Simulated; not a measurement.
## SiNi3: convergence and level of theory in optics

How far do the settings move the optical read-outs of SiNi3? The cell comes from an older database entry, whose edges can differ from later determinations, mostly by under a per cent.

Main program and level: unnamed code; DFT, PBE, plane-wave PAW, default files, scalar-relativistic, independent-particle optical response without local fields.

The database entry behind the starting cell differs from later determinations by our own check (an axis about 0.9 % long against later determinations), so it need not match the best structure at ambient conditions.

**1. Set-up**

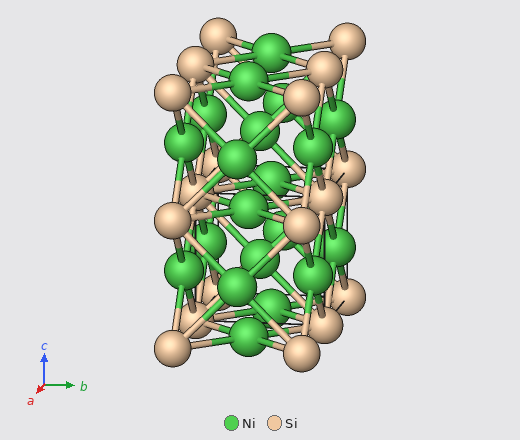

Start, viewed slightly off an axis; nickel green, silicon light orange. 2×1×2 cells are drawn. Some periodic images of atoms are drawn too.

**2. Spectrum**

With the density converged, the vertical transitions are summed over the zone.

input.yaml reads:

```yaml
crystal:
  lattice:
    - [3.542, 0.0, 0.0]
    - [0.0, 3.542, 0.0]
    - [0.0, 0.0, 3.542]
  atoms:
    - { symbol: Ni, position: [0.5, 0.5, 0.0] }
    - { symbol: Ni, position: [0.5, 0.0, 0.5] }
    - { symbol: Ni, position: [0.0, 0.5, 0.5] }
    - { symbol: Si, position: [0.0, 0.0, 0.0] }
kpoints:
  mp_grid: { grid: [8, 8, 8] }
scf:
  occupations: { method: fermi_dirac, width: 0.05 }
hamiltonian:
  xc: pbe
  pseudopotentials: { kind: paw }
output:
  optics:
    e_range: [0, 20]
    de: 0.05
    sigma: 0.15
    drude_damping: 0.05
    nscf_kmesh: { grid: [10, 10, 10] }
    bands: { spectra_wanted_up_to: 20 }
```

The run is started by

```console
$ dft run input.yaml --threads 4 --pin off --max-ram 8192MiB --backend cpu --events-out ev --progress --plain --runs-dir out
```

Numbers of over 12 decimals in the logs are rounded to 6 here.

The log of the run:

```text
[...]
Crystal: 4 atoms, lattice volume = 44.437 Å³
Basis set: ecut = 420 eV, 895 PW (Γ)
Bands: 35, of which v1, the nominal top of the filled ones, is band 29 counted from 1 (28 counted from 0)
[...]
Space group: Pm-3m (ITA 221), of the structure as read, at distance tolerance 3.5e-5 Å
k-points: 35 of 512
[...]
SCF 1 converged in 10 iterations: F = -18156.782488 eV  dr2 = 6.48e-12
[...]
SCF converged after 10 iterations
Free energy (F): -18156.782488 eV
[...]
Fermi energy:    16.859504 eV
[...]
(head of the table of spectra)
# intraband_term = drude
# n_periodic_directions = 3
# eps1_interband_at_0(xx yy zz xy xz yz) = 84.212891 84.212891 84.212891 -0.000000 -0.000000 -0.000000
# eps1_interband_at_0_completed(xx yy zz) = 84.345594 84.345594 84.345594
# k_sum = mesh_cells
# eps2_relative_error = 0.0004
# drude_weight_relative_error = 0.0036
# eps1_interband_at_0_relative_error = 0.0037
# f_sum_interband_n_eff(xx yy zz) = 20.954122 20.954122 20.954122
# f_sum_interband_n_eff_momentum_only(xx yy zz) = 13.938080 13.938080 13.938080
# fermi_ev = 16.865398
# fermi_mp_grid = 10 10 10
# fermi_mp_shift = 0 0 0
# occupation_method = fermi_dirac
# smearing_width_ev = 5e-2
# drude_damping_ev = 5e-2
# drude_plasma_energy_squared_ev2(xx yy zz xy xz yz) = 3.395239 3.395239 3.395239 0.000000 0.000000 0.000000
# drude_plasma_energy_ev(xx yy zz) = 1.842617 1.842617 1.842617
# f_sum_intraband_n_eff(xx yy zz) = 0.109421 0.109421 0.109421
# f_sum_n_eff(xx yy zz) = 21.063543 21.063543 21.063543 of n_electrons = 58.000000
```

It took 2.9 min on 4 threads of Intel Xeon at 2.50GHz (Skylake/Cascade Lake), shared host; peak memory 1.4 GiB.

This step gave:

- main peak of the optical conductivity above 1 eV, first axis: 1.152 eV
- Drude plasma energy, first axis: 1.843 eV
- bands summed: 61
- spectra valid up to: 33.84 eV
- program's estimate of the k-sum error in Im epsilon: 0.04 %
- electrons in the f-sum: 21.06

The Im ε, any direction has structure finer than the step of the table below, so its rows give means over 2 eV, whole bins alone (the curve runs from 0.3 to 20 eV). Peaks (eV: height): 1.1: 87.3.

The Im ε, any direction by photon energy; means over each step:

```csv
photon energy (eV),"Im ε, any direction"
2,34.2
4,9.12
6,8.06
8,5.09
10,3.85
12,2.18
14,1.65
16,1.16
18,0.758
```

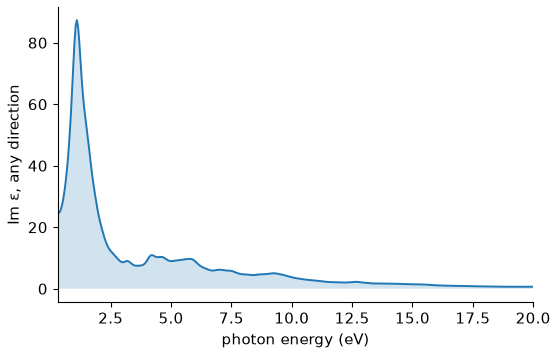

Im ε, any direction, plotted against photon energy.

**3. Functional LDA**

The cell stays as it is, so only the potential changes with the functional.

This step: DFT, LDA, plane-wave PAW, default files, scalar-relativistic, independent-particle optical response without local fields.

input.yaml: that of step 2 with these lines changed.

```diff
@@ -15,3 +15,3 @@
 hamiltonian:
-  xc: pbe
+  xc: lda
   pseudopotentials: { kind: paw }
```

The log of the run:

```text
[...]
Crystal: 4 atoms, lattice volume = 44.437 Å³
Basis set: ecut = 420 eV, 895 PW (Γ)
Bands: 35, of which v1, the nominal top of the filled ones, is band 29 counted from 1 (28 counted from 0)
[...]
k-points: 35 of 512
[...]
SCF 1 converged in 10 iterations: F = -17930.697223 eV  dr2 = 2.82e-12
[...]
SCF converged after 10 iterations
Free energy (F): -17930.697223 eV
[...]
Fermi energy:    16.464469 eV
[...]
(head of the table of spectra)
# intraband_term = drude
# n_periodic_directions = 3
[...]
# eps1_interband_at_0_completed(xx yy zz) = 84.913020 84.913020 84.913020
# k_sum = mesh_cells
# eps2_relative_error = 0.0004
# drude_weight_relative_error = 0.0035
# eps1_interband_at_0_relative_error = 0.0037
# f_sum_interband_n_eff(xx yy zz) = 20.908695 20.908695 20.908695
# f_sum_interband_n_eff_momentum_only(xx yy zz) = 13.964021 13.964021 13.964021
# fermi_ev = 16.468544
# fermi_mp_grid = 10 10 10
# fermi_mp_shift = 0 0 0
# occupation_method = fermi_dirac
# smearing_width_ev = 5e-2
# drude_damping_ev = 5e-2
[...]
# drude_plasma_energy_ev(xx yy zz) = 1.809754 1.809754 1.809754
# f_sum_intraband_n_eff(xx yy zz) = 0.105553 0.105553 0.105553
# f_sum_n_eff(xx yy zz) = 21.014248 21.014248 21.014248 of n_electrons = 58.000000
```

It took 2.7 min on 4 threads; peak memory 1.4 GiB.

This step gave:

| Item | Value |
| --- | --- |
| main peak of the optical conductivity above 1 eV, first axis | 1.154 eV |
| Drude plasma energy, first axis | 1.810 eV |
| spectra valid up to | 33.81 eV |
| electrons in the f-sum | 21.01 |

The Im ε has structure finer than the step of the table below, so its rows give means over 2 eV, whole bins alone (the curve runs from 0.3 to 20 eV). Peaks (eV: height): base run 1.1: 87.3; functional LDA 1.1: 86.9.

The runs together. The Im ε by photon energy; means over each step:

```csv
photon energy (eV),base run,functional LDA
2,34.2,34.3
4,9.12,9.19
6,8.06,8.03
8,5.09,5.08
10,3.85,3.77
12,2.18,2.18
14,1.65,1.63
16,1.16,1.15
18,0.758,0.747
```

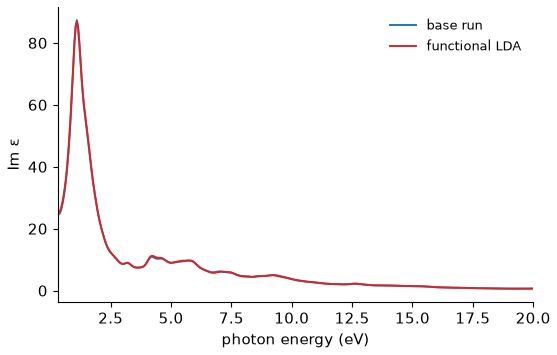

Im ε against photon energy.

The conductivity's main peak above 1 eV stays at 1.15 eV and the Drude plasma energy along the first axis goes from 1.84 to 1.81 eV, at about the same cost.

**4. Functional r2SCAN**

The geometry of step 2 again, with the functional and the cutoff changed.

One rung up from the GGA: a meta-GGA.

This step: DFT, r2SCAN, plane-wave PAW, default files, scalar-relativistic, independent-particle optical response without local fields.

input.yaml: that of step 3 with these lines changed.

```diff
@@ -15,3 +15,3 @@
 hamiltonian:
-  xc: lda
+  xc: r2scan
   pseudopotentials: { kind: paw }
```

Total energies of two functionals don't compare. The cutoff isn't typed and follows the default for these files.

The log of the run:

```text
[...]
Crystal: 4 atoms, lattice volume = 44.437 Å³
Basis set: ecut = 500 eV, 1141 PW (Γ), exchange–correlation on 108×108×108 points (64 copies of the dense FFT grid, shifted against one another)
Bands: 35, of which v1, the nominal top of the filled ones, is band 29 counted from 1 (28 counted from 0)
[...]
k-points: 35 of 512
[...]
SCF 1 converged in 12 iterations: F = -18176.562853 eV  dr2 = 8.45e-12
[...]
SCF converged after 12 iterations
Free energy (F): -18176.562853 eV
[...]
Fermi energy:    16.669207 eV
[...]
(head of the table of spectra)
# intraband_term = drude
# n_periodic_directions = 3
[...]
# eps1_interband_at_0_completed(xx yy zz) = 80.505530 80.505530 80.505530
# k_sum = mesh_cells
# eps2_relative_error = 0.0004
# drude_weight_relative_error = 0.0041
# eps1_interband_at_0_relative_error = 0.0037
# f_sum_interband_n_eff(xx yy zz) = 21.660430 21.660430 21.660430
# f_sum_interband_n_eff_momentum_only(xx yy zz) = 13.195302 13.195302 13.195302
# fermi_ev = 16.677827
# fermi_mp_grid = 10 10 10
# fermi_mp_shift = 0 0 0
# occupation_method = fermi_dirac
# smearing_width_ev = 5e-2
# drude_damping_ev = 5e-2
[...]
# drude_plasma_energy_ev(xx yy zz) = 1.944450 1.944450 1.944450
# f_sum_intraband_n_eff(xx yy zz) = 0.121850 0.121850 0.121850
# f_sum_n_eff(xx yy zz) = 21.782280 21.782280 21.782280 of n_electrons = 58.000000
```

The job ended after 3.2 min (4 threads; peak memory 1.6 GiB).

Read-outs, printed or worked out from the files:

- main peak of the optical conductivity above 1 eV, first axis: 1.174 eV
- Drude plasma energy, first axis: 1.944 eV
- bands summed: 60
- spectra valid up to: 34.09 eV
- electrons in the f-sum: 21.78

The Im ε has structure finer than the step of the table below, so its rows give means over 1 eV, whole bins alone (the curve runs from 0.3 to 20 eV). Peaks (eV: height): base run 1.1: 87.3; functional r2SCAN 1.1: 86.5.

The runs together. Table of Im ε by photon energy; means over each step:

```csv
photon energy (eV),base run,functional r2SCAN
1,60.2,58.0
2,27.0,28.1
3,9.33,9.48
4,9.10,8.37
5,9.50,8.91
6,8.47,8.44
7,6.03,6.03
8,4.84,5.14
9,4.81,4.23
10,3.81,4.47
11,2.63,3.06
12,2.09,2.23
13,1.98,1.99
14,1.65,1.73
15,1.47,1.57
16,1.14,1.37
17,0.903,1.02
18,0.754,0.843
19,0.646,0.704
```

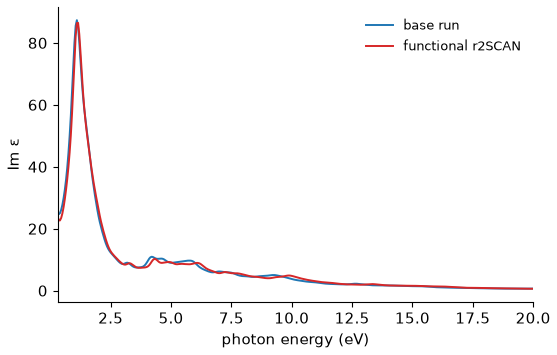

Im ε, plotted against photon energy.

The conductivity's main peak above 1 eV goes from 1.15 to 1.17 eV and the Drude plasma energy along the first axis goes from 1.84 to 1.94 eV, at about the same cost.

**5. Cost and result**

Times are for 4 threads of Intel Xeon at 2.50GHz (Skylake/Cascade Lake), shared host. Results by setting:

```csv
no.,run,"Drude plasma energy, first axis (eV)","main peak of the optical conductivity above 1 eV, first axis (eV)",time,memory (GiB)
1,spectrum,1.843,1.152,2.9 min,1.4
2,functional LDA,1.810,1.154,2.7 min,1.4
3,functional r2SCAN,1.944,1.174,3.2 min,1.6
```

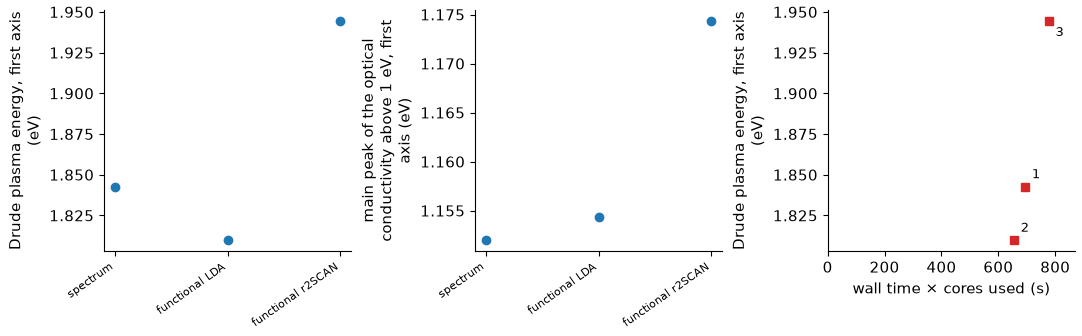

The series as plots; the last panel sets the first result against cost, with the runs numbered as in the table.

**6. Outcome**

| Quantity | Value |
| --- | --- |
| main peak of the optical conductivity above 1 eV, first axis | 1.15 eV |
| Drude plasma energy, first axis | 1.84 eV |

The Drude plasma energy along the first axis moves most in “functional r2SCAN” (+6 %) and “functional LDA” (-2 %). Along x the bare Drude plasma energy is 1.8 eV; Re ε first rises through zero at 0.21 eV, far lower, because interband transitions screen the carriers. Im ε is 35 there, so the loss peak at that energy is weak. Across the runs of step 5 the Drude plasma energy, first axis runs from 1.81 eV (functional LDA) to 1.94 eV (functional r2SCAN). In the base run ε includes the program's bounded estimate of what the bands above those summed add. The carriers' damping of 0.05 eV is typed, not computed; at 0.8 eV the carriers give 1 % of Im ε along the first axis; the rest comes from the sum over bands, which at low energy also holds close bands and the noise of the mesh. The run has no spin polarisation. A start with parallel moments lost them; other magnetic orders weren't tried. The Fermi-Dirac width of 0.05 eV acts as an electron temperature of 580 K in the carriers' term.

[Logs are printed without paths, hosts, clocks, repeated set-up lines and the standing remarks that a program may print on its own settings, such as how far it seeks lower states.]

[Hosts, paths, dates, database ids (printed as entryN), source tags and the programs' standing remarks are cut or masked in the printed files.]
